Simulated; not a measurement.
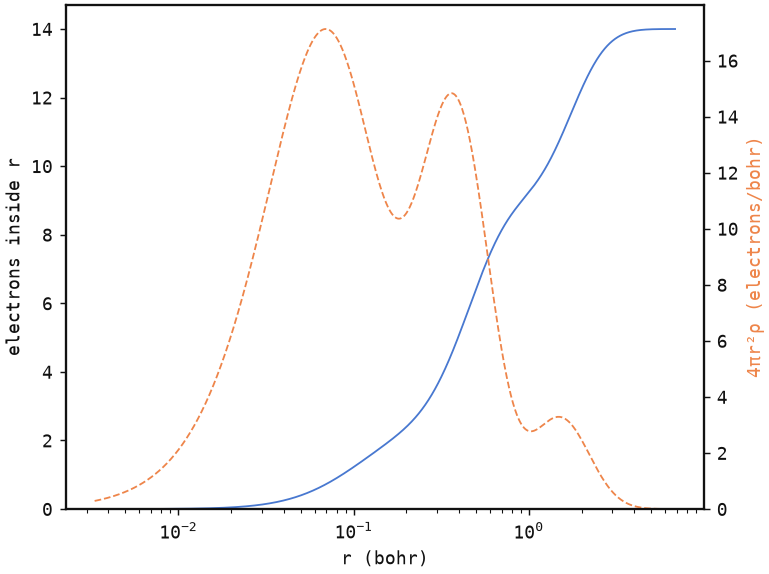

**Figure 1.** The number of electrons inside radius r (solid) and the radial density 4πr²ρ (dashed). The count levels off at 14 electrons. Half of them lie within 0.553 bohr, 90 % within 2.15 bohr and 99 % within 3.50 bohr. The radial density has minima at 0.182 and 1.03 bohr, where the count stands at 2.2 and 9.3; these part the shells that the density resolves.

**P⁺: atomic calculation**

P⁺ (Z = 15, 14 electrons) in the configuration [He] 2s2 2p5 3s2 3p3 (high spin). Computed at this level: scalar-relativistic Kohn-Sham, PBE, spin-polarised, spherical densities, finite nucleus (the in-house radial solver).

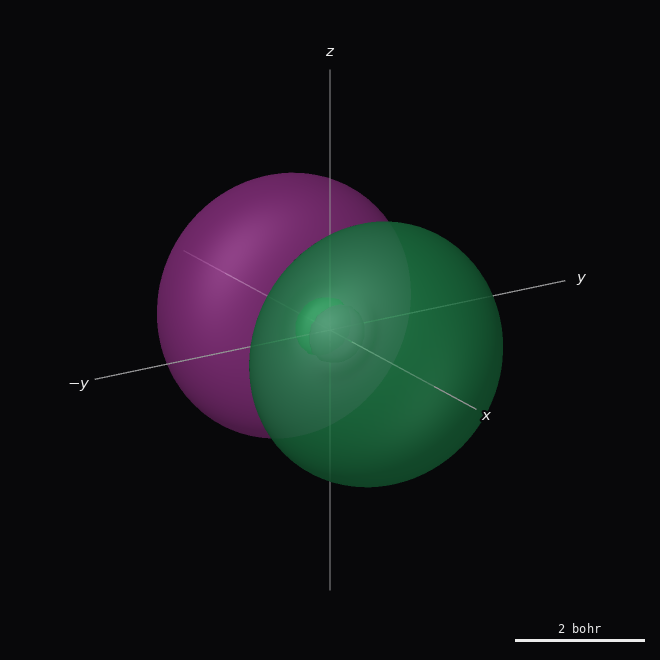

**Figure 2.** The 3p(x) orbital of up spin. The radial function comes from the spherical calculation and is multiplied by a real spherical harmonic; the overall sign is chosen so that the largest lobe of P(r) is positive; at the scalar-relativistic level it is the large component. The surface of constant |ψ| that holds about 85 % of the electron is drawn, green where ψ is positive and pink where it is negative. It has the nodal plane yz and 1 radial node, at r = 0.605 bohr. The outermost maximum of P² lies at 1.58 bohr, ⟨r⟩ = 1.91 bohr, 90 % of the charge lies within 2.93 bohr, and the eigenvalue is −17.7 eV, with 3 electrons in the shell for this spin.

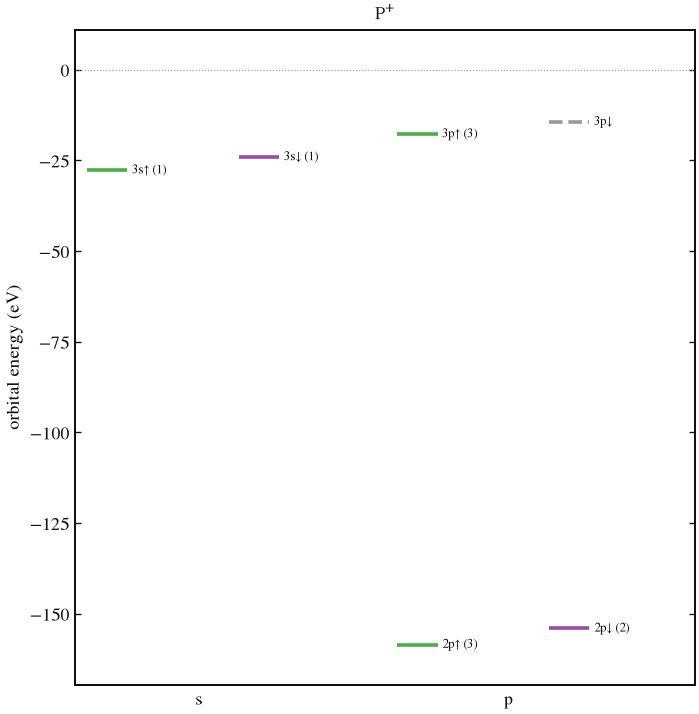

**Figure 3.** The outer levels are drawn by angular momentum (occupations in brackets, up spins at the left of each column and down spins at the right, empty levels dashed). The highest occupied level is 3p up at −17.7 eV. From the top down the occupied levels run 3p up (−17.7 eV), 3s down (−24.1 eV), 3s up (−27.7 eV), 2p down (−154.0 eV), 2p up (−158.5 eV). The lowest empty level drawn is 3p down at −14.3 eV. The largest exchange splitting (down less up) among the shells drawn in both spins is that of 2p, 4.48 eV. The open 2p shell lies under a filled one.

These pictures come from the run below.

### The input
```
Z 15
configuration [He] 2s2 2p5 3s2 3p3
relativity scalar-relativistic
functional pbe,pbe
spin polarised
nucleus finite rms 3.1889 fm
c 137.035999084
```

Energies in input and log are in hartree, lengths in bohr (the nuclear radius in fm).

### Log
```
1s      1   1.0000         -78.21214222
2s      1   1.0000          -7.57944769
2p      1   3.0000          -5.82527041
3s      1   1.0000          -1.01771022
3p      1   3.0000          -0.65221194
1s      2   1.0000         -78.12873678
2s      2   1.0000          -7.43630552
2p      2   2.0000          -5.66060034
3s      2   1.0000          -0.88396057
3p      2   0.0000          -0.52690184
Etot -336.8780121820145
Ekin 337.9980623112733
Encl -792.1428959432158
Eh 139.25556866274582
Exc -21.988747212817906
err 1.4581697189392552e-09
it 16
```

### Orbitals

```tsv
orbital	occupation	energy (eV)	⟨r⟩ (bohr)	outer maximum (bohr)
1s up	1	−2128.3	0.1036	0.0676
1s down	1	−2126.0	0.1035	0.0676
2s up	1	−206.247	0.5063	0.413
2s down	1	−202.352	0.5084	0.414
2p up	3	−158.514	0.4654	0.346
2p down	2	−154.033	0.4686	0.348
3s up	1	−27.693	1.686	1.45
3s down	1	−24.054	1.713	1.45
3p up	3	−17.748	1.906	1.58
3p down	0	−14.338	1.988	1.60
```

### Summary

- outcome: converged
- total energy: −336.878012 hartree
- kinetic energy: 337.998062 hartree
- electron–nucleus energy: −792.142896 hartree
- Hartree energy: 139.255569 hartree
- exchange–correlation energy: −21.988747 hartree
- radius at density 0.001 e/bohr³: 3.72 bohr
- SCF iterations: 16
- hardware: 1 CPU thread, shared host

Time and hardware: the run behind this needed 0.15 s on one thread (processor not recorded).
